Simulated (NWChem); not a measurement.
**SVWN5/def2-SVP (core potential) run of SnS (SMILES [S][Sn])**

Aim: a geometry optimisation of SnS. 

The calculation is run with NWChem 7.3.0.

**What was measured.**

Huber and Herzberg, Constants of Diatomic Molecules quotes, for the gas: bond length 2.20903 Å.

The runs below are set against these values where they give the same quantity.

## 1. The system as given

The species is SnS (2 atoms), meant as a singlet with charge 0. SMILES: `[S][Sn]`. Geometry: the measured bond length. The run starts from this shape.

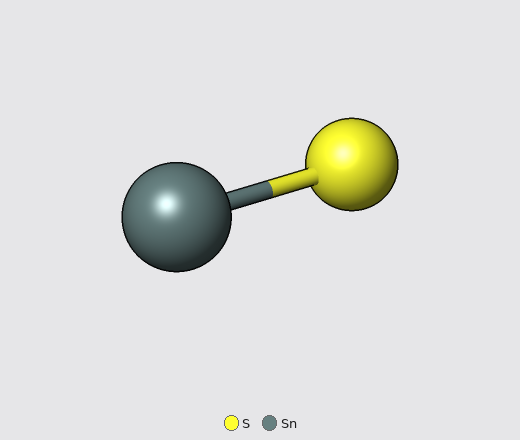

The structure, seen from a chosen angle (sulfur yellow, tin teal).

## 2. A geometry optimisation at SVWN5/def2-SVP (core potential)

Contents of geom.nw:

```
start geom
title "SSn optimise"
memory 2200 mb

geometry units angstroms
  S      0.000000     0.000000     0.000000
  Sn     0.000000     0.000000     2.209026
end

basis spherical bse
  * library def2-SVP
end

ecp bse
  Sn library def2-SVP
end

dft
  xc slater vwn_5
  grid fine
  convergence energy 1e-08
  iterations 100
  mulliken
  print low
end

driver
  tight
  maxiter 40
end

task dft optimize
```

Command:

```sh
$ nwchem geom.nw > geom.out
```

Output:

```text
[...]
 Group name             C4v
[...]
 d= 0,ls=0.0,diis     1   -610.5980082476 -6.95D+02  7.59D-02  5.45D-01     0.3
[...]
         Total DFT energy =     -610.714319448427
[...]
@    0    -610.71431945  0.0D+00  0.00812  0.00812  0.00000  0.00000      2.4
[...]
         Total DFT energy =     -610.714411712323
[...]
@    1    -610.71445993 -1.4D-04  0.00021  0.00021  0.00985  0.01706      5.1
[...]
         Total DFT energy =     -610.714460024425
[...]
         Total DFT energy =   -610.714460024425
[...]
@    2    -610.71446002 -9.9D-08  0.00001  0.00001  0.00026  0.00045      6.5
[...]
 d= 0,ls=0.0,diis     2   -610.7144600234  9.44D-12  1.37D-06  2.75D-10     6.8
         Total DFT energy =     -610.714460023363
      One electron energy =    -1093.058715185190
           Coulomb energy =      440.710309258035
    Exchange-Corr. energy =      -41.986304996512
 Nuclear repulsion energy =       83.620250900304
[...]
      Total Density - Mulliken Population Analysis
     ---------------------------------------------
    Atom       Charge   Shell Charges
 -----------   ------   -------------------------------------------------------
    1 S   16    16.23   2.00  1.98  1.30  0.63  5.92  1.76  2.62  0.02
    2 Sn  22    21.77   0.44  1.60  1.43  0.47  2.74  3.25  1.09  0.66  9.66  0.42
[...]
         Total DFT energy =   -610.714460023363
                         DFT ENERGY GRADIENTS
    atom               coordinates                        gradient
                 x          y          z           x          y          z
   1 S       0.000000   0.000000  -3.179991    0.000000   0.000000   0.000004
   2 Sn      0.000000   0.000000   1.029515    0.000000   0.000000  -0.000004
[...]
@    3    -610.71446002  1.1D-09  0.00000  0.00000  0.00001  0.00002      7.3
[...]
      Optimization converged
[...]
@    3    -610.71446002  1.1D-09  0.00000  0.00000  0.00001  0.00002      7.3
[...]
```

It took 8.1 s on 1 thread of AMD EPYC 9R45 (Zen 5), shared host; peak memory 0.11 GiB.

Steps, from the record of the run:

```tsv
step	energy from the first frame kept (eV)
0	0.0000
1	-0.0038
2	-0.0038
3	-0.0038
```

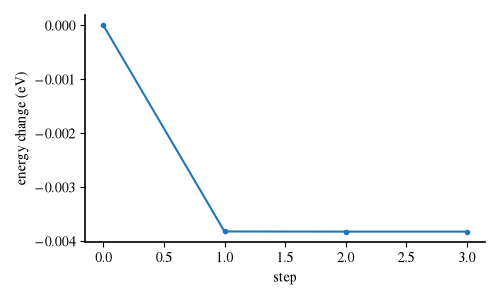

Energy along the run.

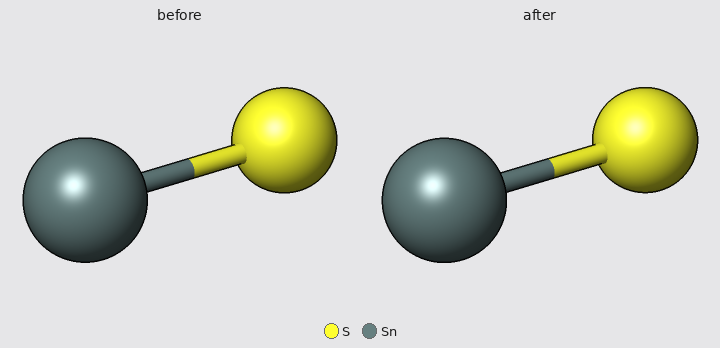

Before and after, at one scale.

After the run. Bond lengths: S1–Sn2 2.228 Å.

## 3. Results

Level: SVWN5/def2-SVP (core potential).

| quantity | value |
| --- | --- |
| total energy at the end | -610.71446 Eh |
| bond length | 2.228 Å |

What this shows: At the final geometry: Bond lengths: S1–Sn2 2.228 Å. The optimisation took 4 steps and changed the energy by -0.004 eV. The measured bond length is 2.209 Å (Huber and Herzberg, Constants of Diatomic Molecules); the computed value is 0.019 Å (0.8 %) too high.
